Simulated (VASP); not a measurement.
# A vacancy on the Al site in TiAl3, part 2 of 5

Aim: the formation energy and local structure of a vacancy on the Al site in TiAl3. The start is a computed cell from the Materials Project.

VASP 6.6.1, plane waves and PAW; the level of theory is named at each step.

So far. Step 2 (Relaxing the host crystal): The run ended after 3 ionic steps, 0.023 eV below its first step, once forces and stress met EDIFFG = -0.02.

**3. The supercell without the defect**

Level of this step: LDA; plane waves and PAW (Ti, Al) (VASP).

System of this step: TiAl3. The structure is tetragonal, space group I4/mmm (No. 139). Conventional cell: a = 3.779 Å, b = 3.779 Å, c = 8.482 Å, α = 90.00°, β = 90.00°, γ = 90.00°. Nearest to Ti lie 12 Al at 2.67 to 2.84 Å. Nearest to Al lie 8 Al at 2.67 to 2.84 Å and 4 Ti at 2.84 Å. Nearest to Al lie 4 Ti at 2.67 Å and 8 Al at 2.84 Å. Farther neighbours are not listed.

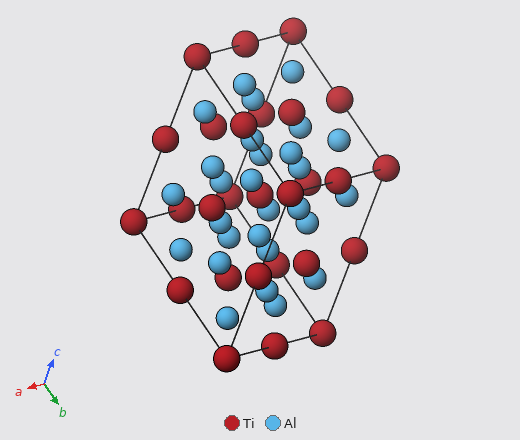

The cell of this step (titanium red, aluminium blue). Some periodic images of atoms are drawn too.

The same cell, mesh and cutoff without the defect give the energy to subtract and, in a gapped host, the band edges to count from, so that most errors cancel.

INCAR reads:

```
SYSTEM = TiAl3
PREC = Normal
ENCUT = 300
EDIFF = 1E-05
NELM = 120
ISMEAR = 1
SIGMA = 0.2
LREAL = Auto
ALGO = Fast
GGA = CA
NBANDS = 76
LASPH = .TRUE.
LORBIT = 11
LWAVE = .FALSE.
LCHARG = .FALSE.
KPAR = 4
```

POSCAR reads:

```
TiAl3
1.0
   -3.7787338536      3.7787338536      8.4821216914
    3.7787338536     -3.7787338536      8.4821216914
    3.7787338536      3.7787338536     -8.4821216914
Ti Al
8 24
Direct
    0.0000000000      0.0000000000      0.0000000000
    0.0000000000      0.0000000000      0.5000000000
    0.0000000000      0.5000000000      0.0000000000
    0.0000000000      0.5000000000      0.5000000000
    0.5000000000      0.0000000000      0.0000000000
    0.5000000000      0.0000000000      0.5000000000
    0.5000000000      0.5000000000      0.0000000000
    0.5000000000      0.5000000000      0.5000000000
    0.1250000000      0.3750000000      0.2500000000
    0.1250000000      0.3750000000      0.7500000000
    0.1250000000      0.8750000000      0.2500000000
    0.1250000000      0.8750000000      0.7500000000
    0.6250000000      0.3750000000      0.2500000000
    0.6250000000      0.3750000000      0.7500000000
    0.6250000000      0.8750000000      0.2500000000
    0.6250000000      0.8750000000      0.7500000000
    0.3750000000      0.1250000000      0.2500000000
    0.3750000000      0.1250000000      0.7500000000
    0.3750000000      0.6250000000      0.2500000000
    0.3750000000      0.6250000000      0.7500000000
    0.8750000000      0.1250000000      0.2500000000
    0.8750000000      0.1250000000      0.7500000000
    0.8750000000      0.6250000000      0.2500000000
    0.8750000000      0.6250000000      0.7500000000
    0.2500000000      0.2500000000      0.0000000000
    0.2500000000      0.2500000000      0.5000000000
    0.2500000000      0.7500000000      0.0000000000
    0.2500000000      0.7500000000      0.5000000000
    0.7500000000      0.2500000000      0.0000000000
    0.7500000000      0.2500000000      0.5000000000
    0.7500000000      0.7500000000      0.0000000000
    0.7500000000      0.7500000000      0.5000000000
```

KPOINTS reads:

```
Automatic mesh
0
Gamma
4 4 4
0 0 0
```

PAW data sets: Ti and Al (LDA family, release 64).

Launch:

```console
$ mpirun -np 4 vasp_std
```

The program printed:

```text
[banner, memory and clock lines left out]
running    4 mpi-ranks, on    1 nodes
 distrk:  each k-point on    1 cores,    4 groups
 distr:  one band on    1 cores,    1 groups

 POSCAR found type information on POSCAR TiAl
 POSCAR found :  2 types and      32 ions
 LDA part: xc-table for (Slater(with rela. corr.)+CA(PZ))
 , standard interpolation
 POSCAR, INCAR and KPOINTS ok, starting setup
 FFT: planning ... GRIDC
 FFT: planning ... GRID_SOFT
 FFT: planning ... GRID
 WAVECAR not read
 entering main loop
       N       E                     dE             d eps       ncg     rms          rms(c)
DAV:   1     0.319274702170E+03    0.31927E+03   -0.23853E+04  1992   0.736E+02
DAV:   2    -0.140643858416E+03   -0.45992E+03   -0.43714E+03  1976   0.206E+02
DAV:   3    -0.194448829158E+03   -0.53805E+02   -0.50377E+02  2716   0.614E+01
DAV:   4    -0.196842976550E+03   -0.23941E+01   -0.23639E+01  2584   0.134E+01
DAV:   5    -0.196895021323E+03   -0.52045E-01   -0.51931E-01  2520   0.217E+00    0.403E+01
RMM:   6    -0.182524406357E+03    0.14371E+02   -0.12654E+02  2270   0.372E+01    0.663E+00
RMM:   7    -0.182214253859E+03    0.31015E+00   -0.18481E+01  2155   0.170E+01    0.958E+00
RMM:   8    -0.182423302875E+03   -0.20905E+00   -0.51988E+00  2259   0.379E+00    0.621E+00
RMM:   9    -0.184637840488E+03   -0.22145E+01   -0.20013E+01  2765   0.140E+01    0.141E+01
RMM:  10    -0.182113100034E+03    0.25247E+01   -0.10404E+01  2661   0.106E+01    0.160E+00
RMM:  11    -0.182129207986E+03   -0.16108E-01   -0.58623E-01  2464   0.160E+00    0.837E-01
RMM:  12    -0.182134971305E+03   -0.57633E-02   -0.85237E-02  2355   0.694E-01    0.327E-01
RMM:  13    -0.182135609618E+03   -0.63831E-03   -0.12003E-02  2497   0.321E-01    0.146E-01
RMM:  14    -0.182135994250E+03   -0.38463E-03   -0.96316E-03  2254   0.323E-01    0.178E-01
RMM:  15    -0.182135551084E+03    0.44317E-03   -0.15762E-03  2290   0.180E-01    0.642E-02
RMM:  16    -0.182135584854E+03   -0.33770E-04   -0.44958E-04  2384   0.491E-02    0.830E-02
RMM:  17    -0.182135524712E+03    0.60142E-04   -0.86113E-05  2288   0.352E-02    0.106E-01
RMM:  18    -0.182135538225E+03   -0.13513E-04   -0.28707E-05  1836   0.137E-02    0.113E-01
RMM:  19    -0.182135527396E+03    0.10829E-04   -0.10223E-05  1478   0.107E-02    0.140E-01
RMM:  20    -0.182135634694E+03   -0.10730E-03   -0.12176E-04  2537   0.346E-02    0.169E-01
RMM:  21    -0.182135638101E+03   -0.34077E-05   -0.45971E-06  1391   0.554E-03
   1 F= -.18213564E+03 E0= -.18214894E+03  d E =0.399073E-01
```

It took 3 min on 4 MPI ranks of AMD EPYC 7R43, shared host; peak memory 1.1 GiB; 12 min of CPU time.

Parts of OUTCAR (step 3):

```text
  LATTYP: Found a body centered tetragonal cell.
 ALAT       =     7.5574677072
 C/A-ratio  =     2.2446994205

The static configuration has the point symmetry D_4h.

 Found     13 irreducible k-points:

   k-points           NKPTS =     13   k-points in BZ     NKDIM =     13   number of bands    NBANDS=     76

   dimension x,y,z NGX =    42 NGY =   42 NGZ =   42
   dimension x,y,z NGXF=    84 NGYF=   84 NGZF=   84

   ENCUT  =  300.0 eV  22.05 Ry    4.70 a.u.  14.16 14.16 14.16*2*pi/ulx,y,z

   NELECT =     104.0000    total number of electrons

 E-fermi :   6.9716

 k-point     1 :       0.0000    0.0000    0.0000
  band No.  band energies     occupation
    ...
     46       6.6887      2.06243
     47       6.6887      2.06243
     48       6.6887      2.06243
     49       6.6887      2.06243
     50       6.7437      2.06841
     51       7.4837     -0.00176
     52       7.4837     -0.00176
     53       7.4837     -0.00176
     54       7.4837     -0.00176
     55       7.6801     -0.00001
    ...

 k-point     2 :       0.2500    0.0000   -0.0000
  band No.  band energies     occupation
    ...
     45       6.0614      2.00000
     46       6.4150      2.00060
     47       6.4150      2.00060
     48       6.5653      2.01443
     49       6.6647      2.05216
     50       7.1284      0.02828
     51       7.1302      0.02368
     52       7.1302      0.02368
     53       7.2830     -0.05011
     54       7.3229     -0.03232
    ...

  Total       -0.3889908     -0.3889908     -0.7876232      0.0000000     -0.0000000     -0.0000000
  in kB       -1.2864498     -1.2864498     -2.6047857      0.0000000     -0.0000000     -0.0000000
  external PRESSURE =      -1.7258951 kB  Pullay stress =       0.0000000 kB

  energy-cutoff  :      300.00
  volume of cell :      484.46
      direct lattice vectors                 reciprocal lattice vectors
    -3.778733854  3.778733854  8.482121691     0.000000000  0.132319454  0.058947516
     3.778733854 -3.778733854  8.482121691     0.132319454  0.000000000  0.058947516
     3.778733854  3.778733854 -8.482121691     0.132319454  0.132319454  0.000000000

 POSITION                                       TOTAL-FORCE (eV/Angst)
 -----------------------------------------------------------------------------------
      0.00000      0.00000      0.00000        -0.000000      0.000000      0.000000
      1.88937      1.88937     -4.24106        -0.000000      0.000000      0.000000
      1.88937     -1.88937      4.24106        -0.000000      0.000000      0.000000
      3.77873      0.00000      0.00000        -0.000000      0.000000      0.000000
     -1.88937      1.88937      4.24106        -0.000000      0.000000      0.000000
      0.00000      3.77873      0.00000        -0.000000      0.000000      0.000000
      0.00000      0.00000      8.48212        -0.000000      0.000000      0.000000
      1.88937      1.88937      4.24106        -0.000000      0.000000      0.000000
      1.88937      0.00000      2.12053         0.000000     -0.000000      0.000000
      3.77873      1.88937     -2.12053         0.000000     -0.000000      0.000000
      3.77873     -1.88937      6.36159         0.000000     -0.000000     -0.000000
      5.66810     -0.00000      2.12053         0.000000     -0.000000      0.000000
     -0.00000      1.88937      6.36159         0.000000     -0.000000     -0.000000
      1.88937      3.77873      2.12053         0.000000     -0.000000      0.000000
      1.88937     -0.00000     10.60265         0.000000     -0.000000      0.000000
      3.77873      1.88937      6.36159         0.000000     -0.000000      0.000000
      0.00000      1.88937      2.12053        -0.000000      0.000000     -0.000000
      1.88937      3.77873     -2.12053        -0.000000      0.000000     -0.000000
      1.88937     -0.00000      6.36159        -0.000000      0.000000     -0.000000
      3.77873      1.88937      2.12053        -0.000000      0.000000      0.000000
     -1.88937      3.77873      6.36159        -0.000000      0.000000     -0.000000
     -0.00000      5.66810      2.12053        -0.000000      0.000000      0.000000
     -0.00000      1.88937     10.60265        -0.000000      0.000000      0.000000
      1.88937      3.77873      6.36159        -0.000000      0.000000     -0.000000
      0.00000      0.00000      4.24106        -0.000000      0.000000      0.000000
      1.88937      1.88937      0.00000        -0.000000      0.000000      0.000000
      1.88937     -1.88937      8.48212        -0.000000      0.000000      0.000000
      3.77873      0.00000      4.24106        -0.000000      0.000000      0.000000
     -1.88937      1.88937      8.48212        -0.000000      0.000000      0.000000
      0.00000      3.77873      4.24106        -0.000000      0.000000      0.000000
      0.00000      0.00000     12.72318        -0.000000      0.000000      0.000000
      1.88937      1.88937      8.48212        -0.000000      0.000000      0.000000
 -----------------------------------------------------------------------------------
    total drift:                               -0.000000     -0.000000      0.000000

  FREE ENERGIE OF THE ION-ELECTRON SYSTEM (eV)
  ---------------------------------------------------
  free  energy   TOTEN  =      -182.1356381013 eV

  energy  without entropy=     -182.1755454272  energy(sigma->0) =     -182.14894054

 total charge
# of ion       s       p       d       tot
------------------------------------------
    1        0.416   0.587   2.678   3.681
    2        0.416   0.587   2.678   3.681
    3        0.416   0.587   2.678   3.681
    4        0.416   0.587   2.678   3.681
    5        0.416   0.587   2.678   3.681
    6        0.416   0.587   2.678   3.681
    7        0.416   0.587   2.678   3.681
    8        0.416   0.587   2.678   3.681
    9        0.419   0.430   0.000   0.849
   10        0.419   0.430   0.000   0.849
   11        0.419   0.430   0.000   0.849
   12        0.419   0.430   0.000   0.849
   13        0.419   0.430   0.000   0.849
   14        0.419   0.430   0.000   0.849
   15        0.419   0.430   0.000   0.849
   16        0.419   0.430   0.000   0.849
   17        0.419   0.430   0.000   0.849
   18        0.419   0.430   0.000   0.849
   19        0.419   0.430   0.000   0.849
   20        0.419   0.430   0.000   0.849
   21        0.419   0.430   0.000   0.849
   22        0.419   0.430   0.000   0.849
   23        0.419   0.430   0.000   0.849
   24        0.419   0.430   0.000   0.849
   25        0.458   0.395   0.000   0.854
   26        0.458   0.395   0.000   0.854
   27        0.458   0.395   0.000   0.854
   28        0.458   0.395   0.000   0.854
   29        0.458   0.395   0.000   0.854
   30        0.458   0.395   0.000   0.854
   31        0.458   0.395   0.000   0.854
   32        0.458   0.395   0.000   0.854
--------------------------------------------------
tot         13.697  14.741  21.427  49.865

[... 1 part as in an earlier step ...]

[... 7 further parts left out ...]
```

This step gave:

```yaml
electronic_cycles: 21
electrons: 104
free_energy_toten: -182.1356 eV
energy_at_zero_smearing: -182.1489 eV
fermi_energy: 6.972 eV
```

The host is treated as a metal, as its relaxation found a gap under 0.3 eV or none, and only the neutral defect is run.

**4. Reference Al**

This step: LDA; plane waves and PAW (Al) (VASP 6.6.1).

System of this step: Al. The structure is cubic, space group Fm-3m (No. 225). The conventional cell has a = 4.050 Å, b = 4.050 Å, c = 4.050 Å, α = 90.00°, β = 90.00°, γ = 90.00°. Nearest to Al lie 12 Al at 2.86 Å.

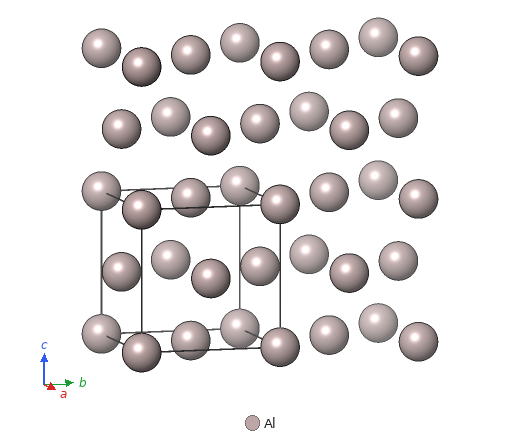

The cell of this step (aluminium light grey). 1×2×2 conventional cells are drawn. Some periodic images of atoms are drawn too.

The reference for Al is its crystal, relaxed at the cutoff of the large cell.

INCAR reads:

```
SYSTEM = Al
PREC = Normal
ENCUT = 300
EDIFF = 1E-05
NELM = 120
ISMEAR = 1
SIGMA = 0.1
LREAL = Auto
ALGO = Fast
GGA = CA
NBANDS = 7
LORBIT = 11
LWAVE = .FALSE.
LCHARG = .FALSE.
KPAR = 4
LASPH = .TRUE.
IBRION = 2
NSW = 25
ISIF = 3
EDIFFG = -0.02
POTIM = 0.4
```

POSCAR reads:

```
Al
1.0
    0.0000000000      2.0250000000      2.0250000000
    2.0250000000      0.0000000000      2.0250000000
    2.0250000000      2.0250000000      0.0000000000
Al
1
Direct
    0.0000000000      0.0000000000      0.0000000000
```

KPOINTS reads:

```
Automatic mesh
0
Gamma
11 11 11
0 0 0
```

PAW data sets: Al (LDA family, release 64).

Launch:

```console
$ mpirun -np 4 vasp_std
```

The program printed:

```text
[banner, memory and clock lines left out]
running    4 mpi-ranks, on    1 nodes
 distrk:  each k-point on    1 cores,    4 groups
 distr:  one band on    1 cores,    1 groups

 POSCAR found type information on POSCAR Al
 POSCAR found :  1 types and       1 ions
|                                                                             |
|               ----> ADVICE to this user running VASP <----                  |
|                                                                             |
|     You have a (more or less) 'small supercell' and for smaller cells       |
|     it is recommended to use the reciprocal-space projection scheme!        |
|     The real-space optimization is not efficient for small cells and it     |
|     is also less accurate ...                                               |
|     Therefore, set LREAL=.FALSE. in the INCAR file.                         |
|                                                                             |

 LDA part: xc-table for (Slater(with rela. corr.)+CA(PZ))
 , standard interpolation
 POSCAR, INCAR and KPOINTS ok, starting setup
 FFT: planning ... GRIDC
 FFT: planning ... GRID_SOFT
 FFT: planning ... GRID
 WAVECAR not read
 entering main loop
       N       E                     dE             d eps       ncg     rms          rms(c)
DAV:   1    -0.344301958404E+01   -0.34430E+01   -0.64193E+02   924   0.139E+02
DAV:   2    -0.421359540732E+01   -0.77058E+00   -0.75538E+00  1148   0.158E+01
DAV:   3    -0.421689682425E+01   -0.33014E-02   -0.32936E-02  1029   0.100E+00
DAV:   4    -0.421690001444E+01   -0.31902E-05   -0.31895E-05  1162   0.277E-02
DAV:   5    -0.421690001494E+01   -0.49495E-09   -0.10365E-08  1085   0.373E-04    0.139E+00
RMM:   6    -0.419945858483E+01    0.17441E-01   -0.17696E-03   784   0.219E-01    0.796E-01
RMM:   7    -0.418818614011E+01    0.11272E-01   -0.48591E-03   784   0.356E-01    0.135E-01
RMM:   8    -0.418819758935E+01   -0.11449E-04   -0.28128E-04   784   0.109E-01    0.424E-02
RMM:   9    -0.418820093730E+01   -0.33480E-05   -0.27143E-05   778   0.378E-02
   1 F= -.41882009E+01 E0= -.41877267E+01  d E =-.418820E+01
 curvature:   0.00 expect dE= 0.000E+00 dE for cont linesearch  0.000E+00
 trial: gam= 0.00000 g(F)=  0.000E+00 g(S)=  0.182E-01 ort = 0.000E+00 (trialstep = 0.100E+01)
 search vector abs. value=  0.182E-01
 bond charge predicted
       N       E                     dE             d eps       ncg     rms          rms(c)
DAV:   1    -0.419894893585E+01   -0.10751E-01   -0.11140E-01   959   0.147E+00    0.241E-01
RMM:   2    -0.419829688688E+01    0.65205E-03   -0.44179E-04   784   0.162E-01    0.112E-01
RMM:   3    -0.419787388938E+01    0.42300E-03   -0.17053E-04   784   0.671E-02    0.329E-02
RMM:   4    -0.419787093237E+01    0.29570E-05   -0.31821E-05   757   0.338E-02
   2 F= -.41978709E+01 E0= -.41974541E+01  d E =-.967000E-02
 trial-energy change:   -0.009670  1 .order   -0.009452   -0.018172   -0.000733
 step:   1.0390(harm=  1.0420)  dis= 0.00000  next Energy=    -4.197885 (dE=-0.968E-02)
 reached required accuracy - stopping structural energy minimisation
```

It took 1.8 s on 4 MPI ranks; peak memory 0.26 GiB.

Parts of OUTCAR (step 4):

```text
  LATTYP: Found a face centered cubic cell.
 ALAT       =     4.0500000000

 Subroutine GETGRP returns: Found 48 space group operations
 (whereof 48 operations were pure point group operations)

The static configuration has the point symmetry O_h .

 Found     56 irreducible k-points:

   k-points           NKPTS =     56   k-points in BZ     NKDIM =     56   number of bands    NBANDS=      7

   dimension x,y,z NGX =    12 NGY =   12 NGZ =   12
   dimension x,y,z NGXF=    24 NGYF=   24 NGZF=   24

   ENCUT  =  300.0 eV  22.05 Ry    4.70 a.u.   4.04  4.04  4.04*2*pi/ulx,y,z

   NELECT =       3.0000    total number of electrons

 E-fermi :   8.2208

 k-point     1 :       0.0000    0.0000    0.0000
  band No.  band energies     occupation
      1      -3.1668      2.00000
      2      21.0253      0.00000
      3      21.0254      0.00000
      4      21.0254      0.00000
      5      22.6287      0.00000
      6      22.6287      0.00000
    ...

 k-point     2 :       0.0909    0.0000    0.0000
  band No.  band energies     occupation
      1      -2.9367      2.00000
      2      18.0893      0.00000
      3      20.3999      0.00000
      4      20.3999      0.00000
      5      23.3193      0.00000
      6      23.6020      0.00000
    ...

  Total       -0.0159719     -0.0159719     -0.0159719     -0.0000000     -0.0000000     -0.0000000
  in kB       -1.6137541     -1.6137541     -1.6137541     -0.0000000     -0.0000000     -0.0000000
  external PRESSURE =      -1.6137541 kB  Pullay stress =       0.0000000 kB

  energy-cutoff  :      300.00
  volume of cell :       15.86
      direct lattice vectors                 reciprocal lattice vectors
    -0.000000000  1.994038054  1.994038054    -0.250747471  0.250747471  0.250747471
     1.994038054 -0.000000000  1.994038054     0.250747471 -0.250747471  0.250747471
     1.994038054  1.994038054  0.000000000     0.250747471  0.250747471 -0.250747471

 POSITION                                       TOTAL-FORCE (eV/Angst)
 -----------------------------------------------------------------------------------
      0.00000      0.00000      0.00000        -0.000000     -0.000000      0.000000
 -----------------------------------------------------------------------------------
    total drift:                               -0.000000     -0.000000      0.000000

  FREE ENERGIE OF THE ION-ELECTRON SYSTEM (eV)
  ---------------------------------------------------
  free  energy   TOTEN  =        -4.1978709324 eV

  energy  without entropy=       -4.1966204843  energy(sigma->0) =       -4.19745412

 total charge
# of ion       s       p       d       tot
------------------------------------------
    1        0.442   0.362   0.000   0.804

[... 1 part as in an earlier step ...]

[... 7 further parts left out ...]
```

CONTCAR:

```
Al
   1.00000000000000
    -0.0000000000000000    1.9940380536518985    1.9940380536518985
     1.9940380536518982   -0.0000000000000000    1.9940380536518985
     1.9940380536518982    1.9940380536518985    0.0000000000000000
  Al
     1
Direct
     0.0000000000000000    0.0000000000000000    0.0000000000000000
```

The k-mesh is coarse for a metal. The run keeps the 48 symmetry operations of its start, so it cannot find a distortion of lower symmetry.

Relaxation path:

```tsv
step	energy less that of the first step (eV)	largest force (eV/Å)	pressure (GPa)	volume (Å³)
1	0.0000	0.0000	-3.82	16.61
2	-0.0097	0.0000	-0.16	15.86
```

```tsv
conventional cell, symmetrised	before	after	change
a (Å)	4.050	3.988	-1.5 %
b (Å)	4.050	3.988	-1.5 %
c (Å)	4.050	3.988	-1.5 %
volume (Å³/atom)	16.61	15.86	-4.5 %
```

The relaxed structure:

```xyz
1
Lattice="0.0000 1.9940 1.9940 1.9940 0.0000 1.9940 1.9940 1.9940 0.0000" Properties=species:S:1:pos:R:3 pbc="T T T"
Al    0.0000    0.0000    0.0000
```

This step gave:

```
electronic cycles       : 13
electrons               : 3
free energy (TOTEN)     : -4.198 eV
energy at zero smearing : -4.197 eV
Fermi energy            : 8.221 eV
```

The run ended after 2 ionic steps, 0.010 eV below its first step, once forces and stress met EDIFFG = -0.02.

Energy at zero smearing: -4.19745 eV.

(Continued in part 3 of 5.)

[Lines on the potential files, build, host, timing and source positions are cut from VASP's logs without a mark.]

[Logs are printed without paths, hosts, clocks, repeated set-up lines and the standing remarks that a program may print on its own settings, such as how far it seeks lower states.]

[Hosts, paths, dates, database ids (printed as entryN), source tags and the programs' standing remarks are cut or masked in the printed files.]

[Runs that stopped without an error message from VASP are left out.]

[In band tables of VASP the shares of atoms and orbitals are scaled to a sum of 1 inside the atoms' spheres.]
